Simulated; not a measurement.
# Angle-resolved view of monolayer TbCl, part 2 of 4

Aim: the bands that angle-resolved photoemission would see on monolayer TbCl, and the vacuum level. Spin–orbit coupling is left out of the bands unless a step names it.

DFT, LDA+U, plane-wave PAW, default files, scalar-relativistic.

So far. Step 2 (The crystal that the slab is cut from): This run is spin-polarised, with a net moment of 13.62 μB a cell. At the Fermi level the DOS is 2.23 states/eV a cell, and on the broadened curves Tb 5d holds 74 % of the total there.

In doubt: too few empty bands were carried, so the values of those runs are not to be relied on; a part-filled 4f shell, where there is one, can sit in one of many states, so energies may not be the lowest and differences between runs may mislead; derivatives with an open 4f shell can jump between states, which bears on forces and vibrations.

**3. Relaxing the atoms**

System of this step: TbCl. The cell holds 4 atoms: 2 Cl and 2 Tb. Its edges and angles: a = 3.770 Å, b = 3.770 Å, c = 21.292 Å, α = 90.0°, β = 90.0°, γ = 120.0°. It derives from TbCl. How the cell was made: sheets cut from a layered crystal; 1 sheet. Regions: L1, 1 atom (1 Cl); L2, 1 atom (1 Tb); L3, 1 atom (1 Tb); rest, 1 atom (1 Cl). Vacuum lies along c.

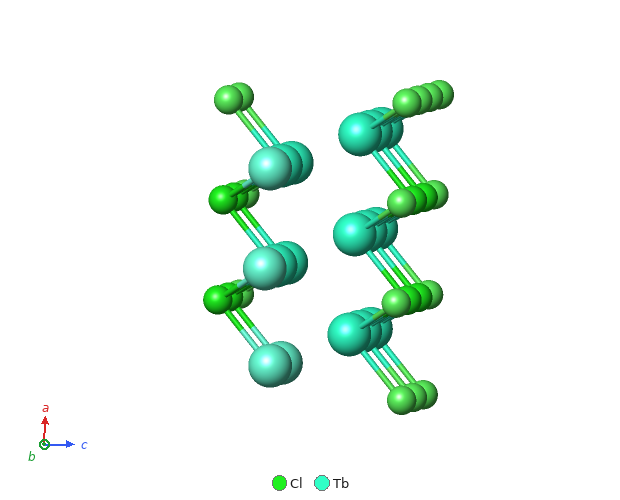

The cell of this step (chlorine green, terbium teal). 2×2×1 cells are drawn. Some periodic images of atoms are drawn too.

Levels and vacuum steps follow bond lengths, so the atoms are relaxed first. A dispersion term is on. Its parameters are those fitted for PBE, a rough choice beside LDA, which binds strongly by itself.

input.yaml reads:

```yaml
crystal:
  lattice:
    - [3.770019987, 0.0, 0.0]
    - [-1.885009993, 3.264933081, 0.0]
    - [0.0, 0.0, 21.2916793481]
  atoms:
    - { symbol: Cl, position: [0.333333333, 0.666666667, 0.647749721] }
    - { symbol: Tb, position: [0.0, 0.0, 0.566031892], spin: 6.0 }
    - { symbol: Tb, position: [0.666666667, 0.333333333, 0.433968108], spin: 6.0 }
    - { symbol: Cl, position: [0.333333333, 0.666666667, 0.352250279] }
magnetization:
  spin_polarized: true
kpoints:
  mp_grid: { grid: [12, 12, 1] }
scf:
  occupations: { method: fermi_dirac, width: 0.05 }
  n_extra_bands: 8
hamiltonian:
  xc: lda
  pseudopotentials: { kind: paw }
  dispersion: d3bj
  hubbard: [{ species: Tb, l: f, u_eff: 6 }]
output:
  forces: true
  write_potential: true
  volumetric_format: []
relax:
  f_tol: 0.03
  max_steps: 45
```

The run is started by

```sh
$ dft run input.yaml --threads 4 --pin off --max-ram 12288MiB --backend cpu --events-out ev --progress --plain --runs-dir out
```

Numbers of over 12 decimals in the logs are rounded to 6 here.

Output:

```text
[...]
Warning: the engine holds no damping parameters fitted to this dispersion correction and functional, so the run takes those fitted to pbe (hamiltonian.dispersion, under Limitations)
[...]
Crystal: 4 atoms, lattice volume = 262.076 Å³
Basis set: ecut = 420 eV, 5147 PW (Γ)
Bands: 34, of which v1, the nominal top of the filled ones, is band 26 counted from 1 (25 counted from 0)
Symmetry: 12 space group operations
[...]
k-points: 19 of 144
[...]
Starting moments: Σ|m| = 12 μB on 2 of 4 sites
[...]
SCF iter   1: F=—  HF=-21557.306636 eV  |F-HF|=—  |Δ(HF+E_count)|=         —  Δρ=2.22e-1 (↑9.92e-2 ↓2.22e-1)  dr2=3.45e1  dr2_m=6.12e1  M=14.488 μB ∫|m|=14.687 μB  β_m=1.00  ethr=3.10e-3  ⟨swp⟩=7.3  Hψ=5763  notcnv=0
[...]
SCF iter  10: F=—  HF=-21560.666997 eV  |F-HF|=—  |Δ(HF+E_count)|=   1.40e-1  Δρ=2.23e-4 (↑2.13e-4 ↓2.23e-4)  dr2=2.83e-4  dr2_m=3.95e-5  M=13.704 μB ∫|m|=13.747 μB  β_m=0.30  ethr=2.08e-6  ⟨swp⟩=2.0  Hψ=2815  notcnv=0
[...]
spin-set hold released at iteration 10 (site moments contracting): the magnetisation degrees of freedom join the quasi-Newton model from the next iteration; the mixer history was flushed
SCF iter  11: F=—  HF=-21560.737170 eV  |F-HF|=—  |Δ(HF+E_count)|=   7.02e-2  Δρ=2.58e-4 (↑1.28e-4 ↓2.58e-4)  dr2=5.38e-5  dr2_m=6.08e-5  M=13.703 μB ∫|m|=13.747 μB  β_m=0.65  ethr=5.44e-7  ⟨swp⟩=2.2  Hψ=2561  notcnv=0
[...]
SCF iter  20: F=-21560.810262 eV  HF=-21560.810262 eV  |F-HF|=4.47e-9  |Δ(HF+E_count)|=   3.60e-8  Δρ=5.86e-7 (↑5.86e-7 ↓3.05e-7)  dr2=5.64e-9  dr2_m=2.67e-10  M=13.707 μB ∫|m|=13.751 μB  ethr=5.31e-10  ⟨swp⟩=8.5  Hψ=10116  notcnv=0
WARN: the highest band holds 2.482e-3 of 1 at k-index 6 (spin ↑), k = (0.0000, -0.5000, 0.0000), over the threshold 1e-3 (by scf.eigensolver.empty_state_threshold) — raise scf.n_extra_bands (try 39 bands in all)
SCF 1 converged in 20 iterations: F = -21560.810262 eV  dr2 = 5.64e-9
[...]
relax step   1: F+E_penalty+E_count = -21560.81026190 eV  Δ(F+E_penalty+E_count) = +0.000e0 eV  max|allowed force component| = 5.268e-1 eV/Å  Δτ_max = 0.0000 Å  (20 SCF iters, dr2 threshold 2.25e-5 eV, accepted)
[...]
Starting moments: Σ|m| = 12 μB on 2 of 4 sites; this step starts from the density that it was given
[...]
iter 1 solved again at ethr=5.90e-4 eV; its pass at ethr=3.10e-3 eV (dr2=3.07e-1 eV) is discarded
SCF iter   1: F=—  HF=-21559.462011 eV  |F-HF|=—  |Δ(HF+E_count)|=         —  Δρ=4.92e-2 (↑3.64e-2 ↓4.92e-2)  dr2=3.13e-1  dr2_m=4.37e0  M=13.770 μB ∫|m|=13.800 μB  β_m=0.30  ethr=5.90e-4  ⟨swp⟩=1.4  Hψ=6493  notcnv=0  defer=15
[...]
spin=Collinear: Resta preconditioning applied to the charge; magnetization (m = ρ↑ − ρ↓) channel mixes plain (no charge-response kernel on spin).
SCF iter   2: F=—  HF=-21560.140781 eV  |F-HF|=—  |Δ(HF+E_count)|=   6.79e-1  Δρ=3.48e-2 (↑2.68e-2 ↓3.48e-2)  dr2=9.02e-2  dr2_m=2.27e0  M=13.766 μB ∫|m|=13.795 μB  β_m=0.65  ethr=5.90e-4  ⟨swp⟩=2.5  Hψ=2477  notcnv=0  defer=17
[...]
SCF iter   6: F=-21560.881453 eV  HF=-21560.881469 eV  |F-HF|=1.57e-5  |Δ(HF+E_count)|=   2.04e-6  Δρ=3.88e-5 (↑3.88e-5 ↓2.83e-5)  dr2=8.30e-6  dr2_m=8.94e-7  M=13.761 μB ∫|m|=13.791 μB  ethr=3.34e-8  ⟨swp⟩=13.4  Hψ=14103  notcnv=0
SCF 2 converged in 6 iterations: F = -21560.881453 eV  dr2 = 8.30e-6
relax step   2: F+E_penalty+E_count = -21560.88145317 eV  Δ(F+E_penalty+E_count) = -7.119e-2 eV  max|allowed force component| = 4.469e-1 eV/Å  Δτ_max = 0.1946 Å  (6 SCF iters, dr2 threshold 1.73e-5 eV, accepted)
SCF iter   1: F=—  HF=-21560.711484 eV  |F-HF|=—  |Δ(HF+E_count)|=         —  Δρ=1.81e-2 (↑1.34e-2 ↓1.81e-2)  dr2=2.70e-2  dr2_m=5.91e-1  M=13.750 μB ∫|m|=13.782 μB  β_m=0.30  ethr=2.94e-4  ⟨swp⟩=4.2  Hψ=3599  notcnv=0  defer=21
[...]
SCF iter   6: F=-21560.898332 eV  HF=-21560.898339 eV  |F-HF|=6.84e-6  |Δ(HF+E_count)|=   3.36e-5  Δρ=4.89e-5 (↑3.52e-5 ↓4.89e-5)  dr2=5.61e-6  dr2_m=2.95e-6  M=13.750 μB ∫|m|=13.781 μB  ethr=2.40e-8  ⟨swp⟩=12.1  Hψ=13536  notcnv=0
SCF 3 converged in 6 iterations: F = -21560.898332 eV  dr2 = 5.61e-6
relax step   3: F+E_penalty+E_count = -21560.89833210 eV  Δ(F+E_penalty+E_count) = -1.688e-2 eV  max|allowed force component| = 2.540e-2 eV/Å  Δτ_max = 0.0425 Å  (6 SCF iters, dr2 threshold 1.25e-5 eV, accepted)
[...]
relax step   4: F+E_penalty+E_count = -21560.89833739 eV  Δ(F+E_penalty+E_count) = -5.283e-6 eV  max|allowed force component| = 2.532e-2 eV/Å  Δτ_max = 0.0000 Å  (4 SCF iters, accepted)
[...]
relax step   5: F+E_penalty+E_count = -21560.91598462 eV  Δ(F+E_penalty+E_count) = -1.765e-2 eV  max|allowed force component| = 4.394e-2 eV/Å  Δτ_max = 0.0000 Å  (2 SCF iters, accepted)
[...]
relax step   6: F+E_penalty+E_count = -21560.89172444 eV  Δ(F+E_penalty+E_count) = +2.426e-2 eV  max|allowed force component| = 4.113e-1 eV/Å  Δτ_max = 0.0631 Å  (11 SCF iters, rejected (line search))
[...]
relax step   7: F+E_penalty+E_count = -21560.91611804 eV  Δ(F+E_penalty+E_count) = -1.334e-4 eV  max|allowed force component| = 1.336e-2 eV/Å  Δτ_max = 0.0033 Å  (11 SCF iters, accepted)
[...]
relax step   8: F+E_penalty+E_count = -21560.91613126 eV  Δ(F+E_penalty+E_count) = -1.322e-5 eV  max|allowed force component| = 3.462e-3 eV/Å  Δτ_max = 0.0008 Å  (6 SCF iters, accepted)
[...]
SCF converged after 6 iterations
Magnetization: 13.7360 μB (32.8680 up, 19.1320 down)
Absolute magnetization: 13.7703 μB (∫|ρ↑−ρ↓|, with the PAW one-centre terms)
[...]
Per-site moments (μB) at R_I (Å): [(0.00478741, 1.125328), (6.247964, 1.125328), (6.234261, 1.125275), (0.00159006, 1.125275)]
Free energy (F): -21560.916131 eV
[...]
Internal energy: -21560.898715 eV  (E = F + TS)
E sigma→0 (E₀):  -21560.907423 eV
Entropy (-TS):   -0.017416 eV (-4.354 meV/atom)
Fermi energy:    1.455202 eV
[...]
--- Forces (eV/Å), atoms counted from 1 ---
  atom   1  Cl     0.00000000    -0.00000000    -0.00335897
  atom   2  Tb     0.00000000    -0.00000000     0.00206837
  atom   3  Tb    -0.00000000     0.00000000    -0.00212328
  atom   4  Cl    -0.00000000    -0.00000000     0.00347778
  max |Σ_I F_I| component: 6.39e-5 eV/Å
--- Band table (eV; the first three rows and the last of 38) ---
  k-point 0 ↑: bands = [... 22 lower, -6.7427, -6.6621, -4.6483, -4.3559, -3.3111, -3.3111, -3.2309, -3.2309, ... 4 higher]
  k-point 1 ↑: bands = [... 22 lower, -6.7375, -6.6598, -4.5747, -4.3035, -3.4407, -3.3950, -3.3261, -3.2446, ... 4 higher]
  k-point 2 ↑: bands = [... 22 lower, -6.7230, -6.6533, -4.3864, -4.1757, -3.8113, -3.7001, -3.3678, -3.2870, ... 4 higher]
  k-point 18 ↓: bands = [... 22 lower, 2.7917, 2.8177, 2.8254, 2.8652, 2.8840, 2.9787, 2.9988, 3.0363, ... 4 higher]
Occupation matrices written to <dir>
[...]
--- Relaxed structure (8 steps of the walk, 7 accepted, 0 SCFs on fresh bases) ---
  F+E_penalty+E_count = -21560.91613126 eV   max|allowed force component| = 3.462e-3 eV/Å
  atoms:
    - { symbol: Cl, position: [0.333333, 0.666667, 0.639956], spin: 0.0 }
    - { symbol: Tb, position: [4.225695841031387e-18, 1.5478721555559192e-17, 0.562715], spin: 6.0 }
    - { symbol: Tb, position: [0.666667, 0.333333, 0.437280], spin: 6.0 }
    - { symbol: Cl, position: [0.333333, 0.666667, 0.360049], spin: 0.0 }
[...]
Stability of the state it starts from, as read at its close in the collinear treatment: not read negative (Ritz values of 1 − χ₀K, real part plus size of imaginary part, from 0.94 to 0.98, by its mixing steps under the symmetry group of the SCF that read it); nothing settles its magnetic order
[...]
SCF iter   2: F=-21560.916131 eV  HF=-21560.916131 eV  |F-HF|=5.47e-9  |Δ(HF+E_count)|=   1.87e-7  Δρ=8.79e-7 (↑8.79e-7 ↓6.50e-7)  dr2=6.73e-9  dr2_m=9.52e-10  M=13.736 μB ∫|m|=13.770 μB  ethr=3.49e-11  ⟨swp⟩=4.5  Hψ=4105  notcnv=0
SCF 1 converged in 2 iterations: F = -21560.916131 eV  dr2 = 6.73e-9
[...]
SCF iter  15: F=—  HF=-21560.502471 eV  |F-HF|=—  |Δ(HF+E_count)|=   2.92e-1  Δρ=5.00e-3 (↑4.98e-3 ↓5.00e-3)  dr2=2.53e-1  dr2_m=5.43e-4  M=-0.011 μB ∫|m|=13.453 μB  β_m=0.30  ethr=4.55e-5  ⟨swp⟩=3.3  Hψ=2206  notcnv=0  defer=43
[...]
spin-set hold released at iteration 15 (site moments' squared step at or under half its running peak, from the soft ceiling on): the magnetisation degrees of freedom join the quasi-Newton model from the next iteration; the mixer history was flushed
SCF iter  16: F=—  HF=-21560.598827 eV  |F-HF|=—  |Δ(HF+E_count)|=   9.64e-2  Δρ=2.38e-3 (↑2.38e-3 ↓2.13e-3)  dr2=3.62e-1  dr2_m=1.10e-3  M=0.019 μB ∫|m|=13.433 μB  β_m=0.39  ethr=4.55e-5  ⟨swp⟩=5.6  Hψ=3800  notcnv=0  defer=46
[...]
SCF iter  35: F=-21560.721330 eV  HF=-21560.721330 eV  |F-HF|=9.46e-11  |Δ(HF+E_count)|=  5.09e-11  Δρ=1.55e-7 (↑5.84e-8 ↓1.55e-7)  dr2=6.77e-11  dr2_m=2.00e-11  M=-0.000 μB ∫|m|=13.502 μB  ethr=1.36e-12  ⟨swp⟩=1.3  Hψ=3563  notcnv=0
SCF 2 converged in 35 iterations: F = -21560.721330 eV  dr2 = 6.77e-11
[...]
SCF iter  12: F=-21560.898356 eV  HF=-21560.898356 eV  |F-HF|=1.45e-8  |Δ(HF+E_count)|=   3.94e-7  Δρ=3.35e-6 (↑3.35e-6 ↓2.65e-6)  dr2=3.74e-8  dr2_m=1.62e-8  M=13.749 μB ∫|m|=13.781 μB  ethr=1.92e-10  ⟨swp⟩=3.8  Hψ=5056  notcnv=0
SCF 3 converged in 12 iterations: F = -21560.898356 eV  dr2 = 3.74e-8
[...]
SCF iter  12: F=-21560.933957 eV  HF=-21560.933957 eV  |F-HF|=2.47e-9  |Δ(HF+E_count)|=  1.02e-10  Δρ=1.75e-6 (↑1.75e-6 ↓7.37e-7)  dr2=5.60e-9  dr2_m=1.99e-9  M=13.717 μB ∫|m|=13.755 μB  ethr=1.07e-11  ⟨swp⟩=1.5  Hψ=7776  notcnv=0
SCF 4 converged in 12 iterations: F = -21560.933957 eV  dr2 = 5.60e-9
[...]
SCF iter   2: F=-21560.933957 eV  HF=-21560.933957 eV  |F-HF|=8.04e-10  |Δ(HF+E_count)|=  4.95e-10  Δρ=1.20e-6 (↑1.20e-6 ↓4.59e-7)  dr2=2.39e-9  dr2_m=1.04e-9  M=13.717 μB ∫|m|=13.755 μB  ethr=1.08e-11  ⟨swp⟩=3.0  Hψ=3768  notcnv=0
SCF 5 converged in 2 iterations: F = -21560.933957 eV  dr2 = 2.39e-9
Symmetry: 1 space group operations
k-points: 74 of 144 (time reversal used)
[...]
SCF iter  16: F=-21560.771370 eV  HF=-21560.771370 eV  |F-HF|=3.95e-9  |Δ(HF+E_count)|=   4.18e-9  Δρ=2.74e-7 (↑9.89e-8 ↓2.74e-7)  dr2=5.94e-11  dr2_m=5.32e-11  M=0.000 μB ∫|m|=13.413 μB  ethr=1.00e-12  ⟨swp⟩=1.0  Hψ=4660  notcnv=0
SCF 6 converged in 16 iterations: F = -21560.771370 eV  dr2 = 5.94e-11
[...]
SCF iter   1: F=—  HF=-21560.933957 eV  |F-HF|=—  |Δ(HF+E_count)|=         —  Δρ=1.23e-6 (↑1.23e-6 ↓4.68e-7)  dr2=2.41e-9  dr2_m=1.10e-9  M=13.717 μB ∫|m|=13.755 μB  β_m=0.30  ethr=3.84e-8  ⟨swp⟩=6.3  Hψ=16399  notcnv=0
eigensolver tolerance schedule: the retry pair's looser diagonalisation over-reported the residual by 8281.49 of it (diagonalisation noise at 0.11 of the residual, at the tolerance the schedule requests for it); recorded, not acted on — ethr = c·dr2/N_el stays at c = 1.0e-1
SCF iter   2: F=-21560.933957 eV  HF=-21560.933957 eV  |F-HF|=6.74e-9  |Δ(HF+E_count)|=   6.98e-8  Δρ=8.72e-7 (↑8.72e-7 ↓3.99e-7)  dr2=7.86e-9  dr2_m=5.93e-10  M=13.717 μB ∫|m|=13.755 μB  ethr=4.63e-12  ⟨swp⟩=11.5  Hψ=14287  notcnv=0
SCF 7 converged in 2 iterations: F = -21560.933957 eV  dr2 = 7.86e-9
relax step   9: F+E_penalty+E_count = -21560.93395673 eV  Δ(F+E_penalty+E_count) = -1.783e-2 eV  max|allowed force component| = 1.226e-2 eV/Å  Δτ_max = 0.0000 Å  (2 SCF iters, accepted)
[...]
SCF converged after 2 iterations
Magnetization: 13.7174 μB (32.8587 up, 19.1413 down)
Absolute magnetization: 13.7554 μB (∫|ρ↑−ρ↓|, with the PAW one-centre terms)
[...]
Per-site moments (μB) at R_I (Å): [(0.00204435, 1.125328), (6.237244, 1.125328), (6.237206, 1.125275), (0.0020605, 1.125275)]
Free energy (F): -21560.933957 eV
[...]
Internal energy: -21560.915871 eV  (E = F + TS)
E sigma→0 (E₀):  -21560.924914 eV
Entropy (-TS):   -0.018086 eV (-4.522 meV/atom)
Fermi energy:    1.434620 eV
[...]
--- Forces (eV/Å), atoms counted from 1 ---
  atom   1  Cl    -0.00000000     0.00000000    -0.00009913
  atom   2  Tb     0.00000000     0.00000000     0.01226491
  atom   3  Tb    -0.00000000    -0.00000000    -0.01102068
  atom   4  Cl     0.00000000    -0.00000000    -0.00114526
  max |Σ_I F_I| component: 1.57e-7 eV/Å
--- Band table (eV; the first three rows and the last of 52) ---
  k-point 0 ↑: bands = [... 22 lower, -6.6536, -6.6375, -4.6542, -4.3661, -3.3125, -3.3125, -3.2436, -3.2436, ... 4 higher]
  k-point 1 ↑: bands = [... 22 lower, -6.6514, -6.6352, -4.5803, -4.3140, -3.4353, -3.4130, -3.3275, -3.2570, ... 4 higher]
  k-point 2 ↑: bands = [... 22 lower, -6.6443, -6.6288, -4.3911, -4.1868, -3.8142, -3.7062, -3.3689, -3.2987, ... 4 higher]
  k-point 25 ↓: bands = [... 22 lower, 2.7434, 2.8137, 2.8449, 2.8453, 2.8874, 3.0241, 3.0253, 3.0844, ... 4 higher]
Occupation matrices written to <dir>
--- Relaxed structure (9 steps of the walk, 8 accepted, 0 SCFs on fresh bases) ---
  F+E_penalty+E_count = -21560.93395673 eV   max|allowed force component| = 1.226e-2 eV/Å
  atoms:
    - { symbol: Cl, position: [0.333333, 0.666667, 0.639956] }
    - { symbol: Tb, position: [4.225695841031387e-18, 1.5478721555559192e-17, 0.562715] }
    - { symbol: Tb, position: [0.666667, 0.333333, 0.437280] }
    - { symbol: Cl, position: [0.333333, 0.666667, 0.360049] }
```

Run time: 12 min. Hardware: 4 threads of Arm Neoverse V1, shared host; peak memory 2.8 GiB.

Relaxation path:

```
step  energy less that of the first step (eV)  largest force component (eV/Å)
   1                                   0.0000                          0.5268
   2                                  -0.0712                          0.4469
   3                                  -0.0881                          0.0254
   4                                  -0.0881                          0.0253
   5                                  -0.1057                          0.0439
   6                                  -0.0815                          0.4113
   7                                  -0.1059                          0.0134
   8                                  -0.1059                          0.0035
   9                                  -0.1237                          0.0123
```

Relaxation step 6 was tried and not accepted.

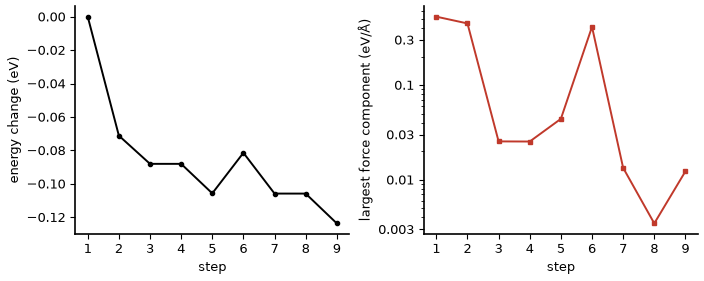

Energy and largest force along the relaxation.

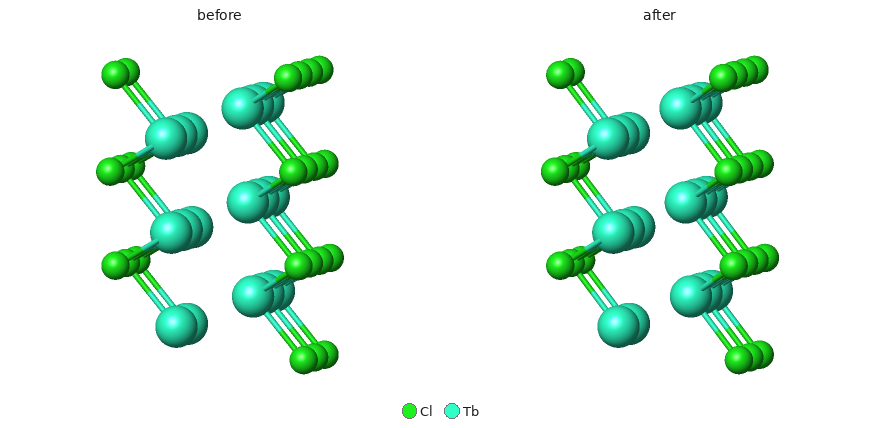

Before and after, at one scale.

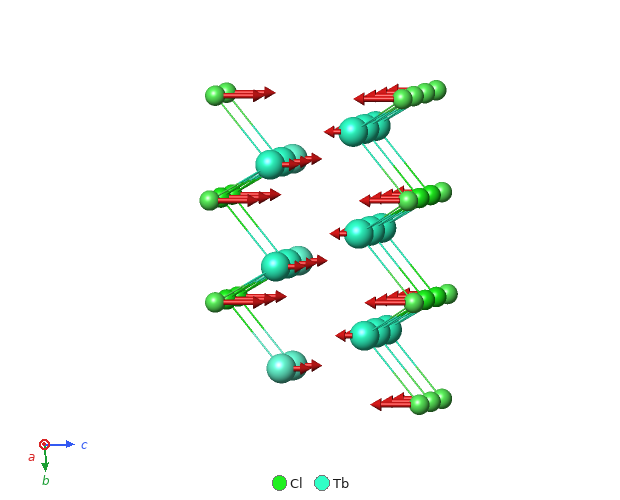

Displacements in the relaxation, exaggerated; the longest in the cell stands for 0.17 Å. 2×2×1 cells are drawn. Some periodic images of atoms are drawn too.

The atoms that moved most (Å):

```
atom     dx     dy      dz  length
 Cl4  0.000  0.000   0.166   0.166
 Cl1  0.000  0.000  -0.166   0.166
 Tb2  0.000  0.000  -0.071   0.071
 Tb3  0.000  0.000   0.071   0.071
```

Final coordinates:

```xyz
4
Lattice="3.7700 0.0000 0.0000 -1.8850 3.2649 0.0000 0.0000 0.0000 21.2917" Properties=species:S:1:pos:R:3
Cl    0.0000    2.1766   13.6257
Tb    0.0000    0.0000   11.9811
Tb    1.8850    1.0883    9.3104
Cl    0.0000    2.1766    7.6660
```

Numbers from this step:

- free energy: -21560.9340 eV
- energy at zero smearing: -21560.9249 eV
- smearing term TS: 0.01809 eV
- Fermi energy: 1.435 eV
- magnetization: 13.72 μB
- absolute magnetization: 13.76 μB
- site moments: 0.002044, 6.237, 6.237, 0.002061 μB
- symmetry operations: 3
- work function, upper face: 4.35 eV
- work function, lower face: 4.35 eV

The relaxation ends 31 meV an atom lower, with a largest force component of 0.012 eV/Å.

(Part 2 of 4 ends here.)

[Logs are printed without paths, hosts, clocks, repeated set-up lines and the standing remarks that a program may print on its own settings, such as how far it seeks lower states.]

[Hosts, paths, dates, database ids (printed as entryN), source tags and the programs' standing remarks are cut or masked in the printed files.]

[Maps of the electrostatic potential energy from the program leave out the sawtooth potential of an applied field or a dipole correction, so their vacuum need not be flat; work functions include it.]
